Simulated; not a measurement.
# BGe+ (triplet): trial inputs and their diagnosis

2 inputs are run for BGe+ (triplet) as typed; the log has to tell whether the result can be used and what must change.

Computed with an electronic-structure code, Gaussian basis. Level: the settings change from run to run.

17 further runs of the same task are left out: 6 that didn't finish, 11 set aside as unsound or not needed.

## (1) The system

The geometry is a PBE0/def2-TZVP stationary point (not a proven minimum) of the parent state, kept for this charge and spin. No spin-orbit coupling is included. The filled d shell of Ge may be among the frozen orbitals whatever the setting's name suggests; the logs give the count.

2 atoms, charge 1, spin multiplicity 3.

Atoms are counted from 1 here; the program's logs count them from 0.

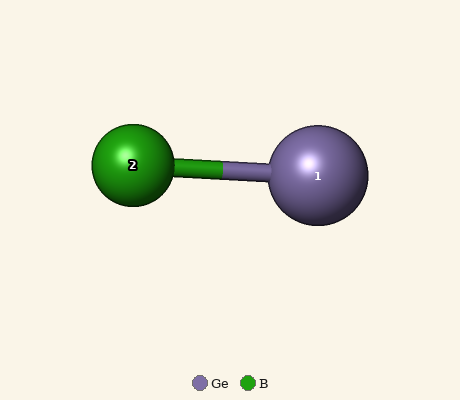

The structure; germanium purple, boron green; atoms are numbered from 1 in the order of the file.

## (2) Try 1

in.yaml

```yaml
crystal:
  periodic: [false, false, false]
  atoms:
    - {symbol: Ge, position_ang: [0.050000, 0.050000, 1.987464]}
    - {symbol: B, position_ang: [0.000000, 0.000000, 1.987464]}
basis:
  gaussian: {orbitals: cc-pVDZ}
total_charge: 1
magnetization: {spin_polarized: false, initial_magnetization: 2}
correlation: {method: mp2, electrons: valence}
accuracy: high
scf: {lower_state_search: off}
output: {forces: true}
```

Run with:

```bash
dft run in.yaml --threads 1 --pin off --events-out ev --progress --plain --max-ram 2393MiB
```

Output:

```text
Functional definition: HF
  name "HF"
  cite "Fock, Z. Phys. 61, 126 (1930) doi:10.1007/BF01340294"
  parent pbe
  exchange = exact_x
  correlation = 0
these checks for a lower state are left out or cut short: starts, cluster_reference, orbital_swaps, neighbouring_geometries, increment
593 factors; integrals over basis functions are off by at most 4.4e-9 eV
mean field evaluation 1: about -37427.5452 eV, gradient 1.1e2 eV
mean field evaluation 2: about -37428.5948 eV, gradient 1.1e2 eV
mean field evaluation 4: about -37433.4479 eV, gradient 7.7e-1 eV
mean field evaluation 8: about -37433.4541 eV, gradient 5.8e-2 eV
mean field evaluation 16: about -37433.4543 eV, gradient 6.6e-9 eV
mean field -37433.45426372 eV, -1375.6540708850 hartree, gradient 2.9e-8 eV, S^2 2.000000; 0 other end points of the search recorded, 0 dependent functions left out
10 core orbitals not correlated, not the lowest: weight in the atoms' cores, before any rotation towards them, 0.318 or more for the frozen orbitals, at most 0.268 for the correlated occupied ones
reference -37433.45426372 eV, -1375.6540708850 hartree; 9, 7 occupied and 22, 24 virtual orbitals, 593 factors
second order -1.57760047 eV of doubles, -0.03493530 eV of singles
the calculation of the forces begins
Total energy: -37435.06679949 eV, -1375.7133304816 hartree
Atom 0 at     0.050000     0.050000     1.987464 Å, force 280640.047382 280640.047381    -0.000000 eV/Å
Atom 1 at     0.000000     0.000000     1.987464 Å, force -280640.047382 -280640.047381     0.000000 eV/Å
Dipole moment:     0.417343     0.417343     0.000000 e Å
Checks for a lower state left out: starts, cluster_reference, orbital_swaps, neighbouring_geometries, increment
```

Wall time 2.9 s (1 thread of AMD EPYC 7R43, shared host).

Diagnosis: The run converged, which proves nothing about the input. One atom lies on top of another. The shortest distance is 0.07 Å, against 1.99 Å in the geometry of step 1. Its energy belongs to another geometry. To mend it, restore its position.

## (3) Try 2

in.yaml

```yaml
crystal:
  periodic: [false, false, false]
  atoms:
    - {symbol: Ge, position_ang: [0.000000, 0.000000, 0.000000]}
    - {symbol: B, position_ang: [0.000000, 0.000000, 1.987464]}
basis:
  gaussian: {orbitals: cc-pVDZ}
total_charge: 1
magnetization: {spin_polarized: false, initial_magnetization: 2}
correlation: {active_space: {window: {electrons: 4, orbitals: 4}, states: [{multiplicity: 3, weights: [-1, 1]}]}}
```

Same command.

Output:

```text
Error: set 0 asks for 2 states and needs as many positive weights; it has [-1.0, 1.0]
```

It took 0.06 s on 1 thread of AMD EPYC 7R43, shared host.

**Diagnosis.** The run was refused. The list of states asked for (weights, spin or count) can't be met. To mend it, mend what the message names.

## (4) Summary

```
try                level      ended                                                               cause    time
  1  MP2 on ROHF/cc-pVDZ  converged                                     one atom lies on top of another   2.9 s
  2  CASSCF(4,4)/cc-pVDZ    refused  the list of states asked for (weights, spin or count) can't be met  0.06 s
```

1 converged, 1 refused. The input that converges on a wrong geometry or spin is the dangerous one: no error points at it, so geometry and ⟨S²⟩ have to be checked.
